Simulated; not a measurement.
Run report: Ir2P, single-point calculation

System: Ir2P (Fm-3m, 3 atoms in the cell).
Method: DFT, PBE, plane waves, PAW, no spin polarisation.

The structure derives from an entry of the Crystallography Open Database. Figures and captions count atoms from 1; the log counts them from 0 in places.

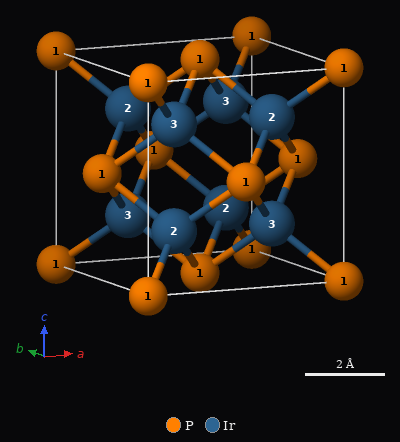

The structure (ball-and-stick view of the cell 4 times as large as that of the calculation, set on its symmetry axes, seen at an oblique angle; atoms are numbered from 1 in the order of the input). An atom can appear more than once, as a periodic image. Near neighbours in the periodic cell (some may lie outside the picture): P has 8 Ir at 2.40 Å; Ir has 4 P at 2.40 Å.

**Input**
```yaml
crystal:
  lattice:
    - [0.0, 2.7675005148, 2.7675005148]
    - [2.7675005148, 0.0, 2.7675005148]
    - [2.7675005148, 2.7675005148, 0.0]
  atoms:
    - { symbol: P, position: [0.0, 0.0, 0.0] }
    - { symbol: Ir, position: [0.25, 0.25, 0.25] }
    - { symbol: Ir, position: [0.75, 0.75, 0.75] }
basis:
  ecutwfc: 420
  ecutrho_ratio: 4
kpoints:
  mp_grid: { grid: [10, 10, 10] }
hamiltonian:
  xc: pbe
  pseudopotentials: { kind: paw, source: dft }
scf:
  occupations: { method: gaussian, width: 0.05 }
  mixing: { preconditioner: kerker }
output:
  forces: true
  stress: true
  write_density: true
  write_potential: true
  elf: true
  volumetric_format: npy
```

Machine: 4 threads of AMD EPYC (Zen 5), 32 GiB of memory available, shared host.

Command:
```bash
dft run input.yaml --threads 4 --pin off --max-ram 9216MiB --backend cpu --events-out ev --progress --plain --runs-dir out
```

**The program's output**
```
Warning: basis.ecutwfc = 420 eV is below the records' recommended 620 eV, and the density's cutoff is lower with it unless basis.ecutrho_ratio is high enough to keep the records' density cutoff: compare with a run at a higher cutoff
Warning: basis.ecutrho_ratio = 4 (ecutrho = 1680 eV) is below the records' recommended 3000 eV
Engine: dft, x86_64-unknown-linux-gnu
Pseudopotentials: kind: paw
Pseudopotential: P, paw, valence charge 5, recommended cutoff 600 eV (normal), P.paw
Pseudopotential: Ir, paw, valence charge 31, recommended cutoff 620 eV (normal), Ir.paw
Functional definition: PBE
  parameter kappa = 0.804
  parameter beta = 0.06672455060314922
  exchange = pbe_x(kappa = kappa, mu = beta*pi^2/3)
  correlation = pbe_c(beta = beta)
Crystal: 3 atoms, lattice volume = 42.393 Å³
Basis set: ecut = 420 eV, 869 PW (Γ), exchange–correlation on 54×54×54 points (8 copies of the dense FFT grid, shifted against one another)
Bands: 41, of which v1, the nominal top of the filled ones, is band 34 counted from 1 (33 counted from 0)
Symmetry: 48 space group operations
Space group: Fm-3m (ITA 225), of the structure as read, at distance tolerance 3.5e-5 Å
k-points: 47 of 1000
Non-local potential: P, projectors of the file, l = 0: 2, l = 1: 2, l = 2: 1
Non-local potential: Ir, projectors of the file, l = 0: 3, l = 1: 2, l = 2: 2, l = 3: 3
PAW form: soft (Blöchl's): semilocal exchange-correlation on the pseudo side does not see the compensation charge
PAW one-centre angular grid: P, 110 points (default); XC on 64 Gauss nodes
PAW one-centre angular grid: Ir, 590 points (default); XC on 96 Gauss nodes
Initial density: superposition of atomic densities (chi_scale 0.1, normalization cell, long waves kept (reshape's long-wave potential 0.00 eV rms))
Initial wavefunctions: pseudopotential atomic-orbital guess
Functional: x = pbe(κ = 0.804, μ = 0.2195149727645171), c = pbe(β = 0.06672455060314922)
SCF iter   1: F=—  HF=-43805.812007 eV  |F-HF|=—  |Δ(HF+E_count)|=         —  Δρ=5.26e-2  dr2=4.77e-1  ethr=3.10e-3  ⟨swp⟩=7.5  Hψ=10473  notcnv=0  defer=1
SCF iter   2: F=—  HF=-43805.723816 eV  |F-HF|=—  |Δ(HF+E_count)|=   8.82e-2  Δρ=3.08e-2  dr2=2.03e-1  ethr=7.12e-4  ⟨swp⟩=2.6  Hψ=4122  notcnv=0  defer=66
SCF iter   3: F=—  HF=-43805.670489 eV  |F-HF|=—  |Δ(HF+E_count)|=   5.33e-2  Δρ=5.82e-3  dr2=1.79e-2  ethr=3.03e-4  ⟨swp⟩=3.0  Hψ=3056  notcnv=0  defer=67
SCF iter   4: F=—  HF=-43805.665096 eV  |F-HF|=—  |Δ(HF+E_count)|=   5.39e-3  Δρ=3.15e-3  dr2=4.81e-3  ethr=2.68e-5  ⟨swp⟩=2.0  Hψ=3652  notcnv=0  defer=67
SCF iter   5: F=—  HF=-43805.664743 eV  |F-HF|=—  |Δ(HF+E_count)|=   3.53e-4  Δρ=9.98e-4  dr2=5.15e-4  ethr=7.18e-6  ⟨swp⟩=2.2  Hψ=3083  notcnv=0  defer=67
SCF iter   6: F=—  HF=-43805.664858 eV  |F-HF|=—  |Δ(HF+E_count)|=   1.15e-4  Δρ=3.70e-4  dr2=4.69e-5  ethr=7.69e-7  ⟨swp⟩=2.1  Hψ=2823  notcnv=0  defer=67
SCF iter   7: F=—  HF=-43805.664779 eV  |F-HF|=—  |Δ(HF+E_count)|=   7.96e-5  Δρ=1.01e-4  dr2=4.85e-6  ethr=7.00e-8  ⟨swp⟩=2.0  Hψ=2830  notcnv=0  defer=67
SCF iter   8: F=—  HF=-43805.664779 eV  |F-HF|=—  |Δ(HF+E_count)|=   6.45e-7  Δρ=2.89e-5  dr2=3.06e-7  ethr=7.24e-9  ⟨swp⟩=2.0  Hψ=3186  notcnv=0  defer=67
SCF iter   9: F=-43805.664779 eV  HF=-43805.664779 eV  |F-HF|=4.06e-9  |Δ(HF+E_count)|=   9.63e-8  Δρ=5.43e-6  dr2=1.01e-8  ethr=1.49e-10  ⟨swp⟩=18.3  Hψ=22443  notcnv=0
SCF 1 converged in 9 iterations: F = -43805.664779 eV  dr2 = 1.01e-8
  greatest PAW one-centre occupation: 1.002 electrons in one spin orbital (limit 2), on the Ir atom at site 2 (counted from 0), in its partial waves of l = 0
SCF converged after 9 iterations
Free energy (F): -43805.664779 eV
Harris-Foulkes:  -43805.664779 eV  (|F-HF|=4.06e-9)
Internal energy: -43805.664595 eV  (E = F + TS)
E sigma→0 (E₀):  -43805.664687 eV
Entropy (-TS):   -0.000184 eV (-0.061 meV/atom)
Fermi energy:    23.905310 eV
--- Per-component energies (eV) ---
  E_band       = -1059.224319
  E_kinetic    = 1825.527425
  E_local      = -25811.432992  (includes V_loc(G=0)·N_el)
  E_nonlocal   = 3341.148104
  E_hartree    = 8892.319162
  E_xc         = -770.165763
  E_vxc        = -836.096443  (∫ρ·V_xc dr)
  E_paw        = -16300.155904  (= ΣΔE_a)
  E_vpaw       = 2636.977219  (= ΣTr[D̂ρ^β])
  E_aug_tail   = -0.000376  (compensation charges beyond the density's cutoff)
  E_ewald      = -14982.904253
  E_smearing   = -0.000184  (= −TS)
  E_closure    = 0.000000  (closes the sum)
  Σ components = -43805.664779   (vs F -43805.664779, Δ=0.00e0)
--- Forces (eV/Å), atoms counted from 1 ---
  atom   1  P     -0.00000000    -0.00000000     0.00000000
  atom   2  Ir     0.00000000    -0.00000000    -0.00000000
  atom   3  Ir    -0.00000000    -0.00000000     0.00000000
  max |Σ_I F_I| component: 2.22e-16 eV/Å
--- Stress (GPa, compression-positive) ---
        9.059392      -0.000000      -0.000000
        0.000000       9.059392       0.000000
       -0.000000       0.000000       9.059392
  P = ⅓ Tr σ = 9.0594 GPa (90.594 kbar)
--- Band table (eV; the first three rows and the last of 47) ---
  k-point 0: bands = ["-68.4312", "-68.3794", "-33.0051", "-33.0051", "-33.0051", "-32.9984", "-32.9984", "-32.9984", "-32.9783", "-32.9783", "-32.9783", "-32.9675", "-32.9675", "-32.9675", "-32.9374", "-32.9002", "-25.3921", "-25.3921", "-25.3921", "-25.1107", "-25.1107", "-25.1107", "9.3761", "16.2690", "16.2690", "16.2690", "17.9348", "17.9348", "23.3359", "23.3359", "23.3359", "24.3105", "25.5256", "25.5256", "28.3012", "28.3012", "28.3012", "28.8592", "28.8592", "28.8592", "35.7457"]
  k-point 1: bands = ["-68.4296", "-68.3803", "-33.0075", "-32.9965", "-32.9965", "-32.9957", "-32.9957", "-32.9912", "-32.9756", "-32.9694", "-32.9694", "-32.9673", "-32.9620", "-32.9620", "-32.9295", "-32.9008", "-25.3851", "-25.3851", "-25.3835", "-25.1170", "-25.1167", "-25.1167", "9.5039", "16.2192", "16.3545", "16.3545", "18.0510", "18.0510", "23.0605", "23.1654", "23.1654", "24.6352", "25.0085", "25.0085", "27.3114", "28.1942", "28.1942", "29.0332", "29.5386", "29.5386", "36.3087"]
  k-point 2: bands = ["-68.4259", "-68.3835", "-33.0057", "-32.9944", "-32.9944", "-32.9724", "-32.9692", "-32.9692", "-32.9681", "-32.9681", "-32.9676", "-32.9641", "-32.9540", "-32.9540", "-32.9228", "-32.9074", "-25.3634", "-25.3618", "-25.3618", "-25.1417", "-25.1374", "-25.1374", "9.8580", "16.1145", "16.5982", "16.5982", "18.3864", "18.3864", "22.3973", "22.6697", "22.6697", "23.9918", "23.9918", "25.2254", "25.6412", "28.1855", "28.1855", "29.4669", "30.6520", "30.6520", "35.8804"]
  k-point 46: bands = ["-68.4071", "-68.4016", "-32.9973", "-32.9949", "-32.9938", "-32.9902", "-32.9871", "-32.9829", "-32.9583", "-32.9582", "-32.9536", "-32.9510", "-32.9505", "-32.9430", "-32.9175", "-32.9142", "-25.4604", "-25.4444", "-25.3098", "-25.2009", "-25.0652", "-25.0549", "11.4017", "15.8402", "16.7965", "18.2970", "19.3880", "19.6092", "19.7656", "21.2669", "21.5964", "21.9907", "22.5487", "23.0154", "25.7072", "25.7185", "30.6099", "31.4045", "31.9392", "32.5474", "35.6868"]
```

**File v_z.tsv**
```
# z_ang	v_es[eV]	v_tot[eV]
# format = dft-planar-average/11
# xc	pbe
# density_cutoff_ev	1680
# datasets	P=:simpson_from_first_knot:soft	Ir=:simpson_from_first_knot:soft
# lattice	0.000000000	2.767500515	2.767500515
# lattice	2.767500515	0.000000000	2.767500515
# lattice	2.767500515	2.767500515	0.000000000
# sites	3
# site	15	0.000000000	0.000000000	0.000000000
# site	77	1.383750257	1.383750257	1.383750257
# site	77	4.151250772	4.151250772	4.151250772
0.000000	7.962346e0	-6.470531e0
0.144957	7.510728e0	-6.918977e0
0.289914	6.539773e0	-7.869552e0
0.434871	4.758083e0	-9.613249e0
0.579828	2.194908e0	-1.217246e1
0.724785	-2.122930e-1	-1.460335e1
0.869742	-1.541195e0	-1.585287e1
1.014698	-1.077168e0	-1.513674e1
1.159655	1.493617e0	-1.217578e1
1.304612	5.787138e0	-7.385100e0
1.449569	1.075482e1	-1.858681e0
1.594526	1.513158e1	3.079258e0
1.739483	1.799460e1	6.426897e0
1.884440	1.929745e1	8.015415e0
2.029397	1.929745e1	8.015415e0
2.174354	1.799460e1	6.426897e0
2.319311	1.513158e1	3.079258e0
2.464268	1.075482e1	-1.858681e0
2.609225	5.787138e0	-7.385100e0
2.754181	1.493617e0	-1.217578e1
2.899138	-1.077168e0	-1.513674e1
3.044095	-1.541195e0	-1.585287e1
3.189052	-2.122930e-1	-1.460335e1
3.334009	2.194908e0	-1.217246e1
3.478966	4.758083e0	-9.613249e0
3.623923	6.539773e0	-7.869552e0
3.768880	7.510728e0	-6.918977e0
```

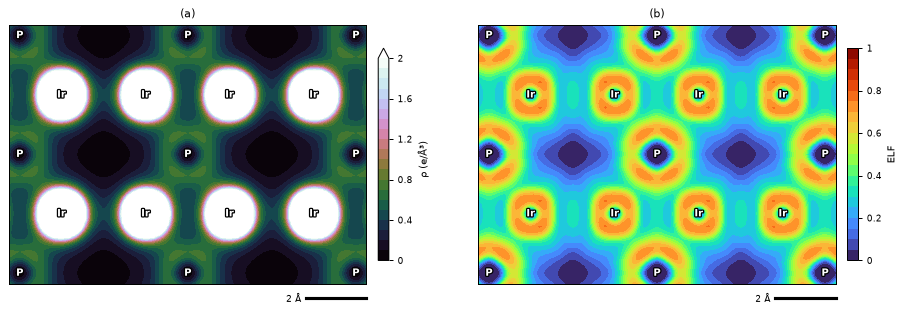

(a) valence pseudo-density; (b) ELF on the (110) plane of the conventional cell. Atoms in the plane: P and Ir. P–Ir (2.40 Å): ρ is about 0.67 e/Å³ halfway; the ELF is about 0.45 at the midpoint. Away from the nuclei the density in this plane falls to 0.04 e/Å³ at its lowest. The strong features right at Ir lie inside the PAW spheres (semicore, d or f shells) and say nothing about bonding. In a PAW calculation such maps are meaningful between the atoms, not at the nuclei.

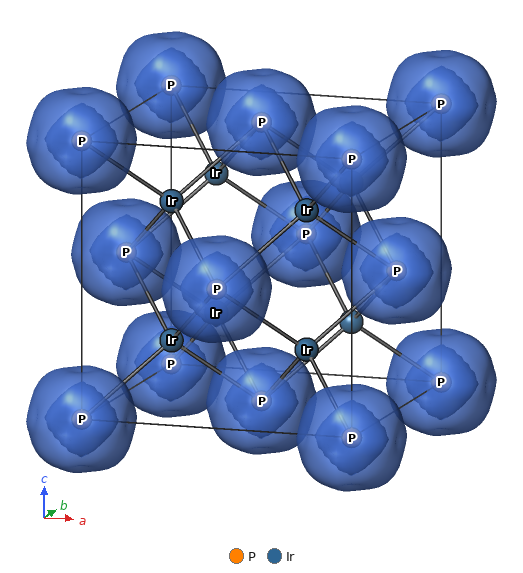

Isosurface of the electron localisation function at 0.55 (blue), seen slightly off an axis. Only the valence region is drawn (cores and ρ < 0.01 e/Å³ removed). Sticks mark near contacts. The outline is the cell set on symmetry axes. Profiles from the grid: P–Ir (2.40 Å): the ELF is about 0.45 at the midpoint.

**Summary**

| quantity | value |
| --- | --- |
| outcome | converged |
| space group (tolerance 0.01 Å) | Fm-3m (225) |
| electrons treated | 67 |
| free energy | −43805.6648 eV |
| Fermi energy | 23.905 eV |
| pressure | 9.06 GPa |
| largest force (length of the vector) | under 0.001 eV/Å |
| wall time | 0.9 s (CPU time 3 s) |
| peak memory | 0.43 GiB |

**Notes**

Settings chosen away from the usual ones: scf.mixing.preconditioner = "kerker", hamiltonian.pseudopotentials = {"kind": "paw", "source": "dft"}. The program warns: the cutoff is below the recommended one. Spin–orbit coupling is left out, which matters for Ir.
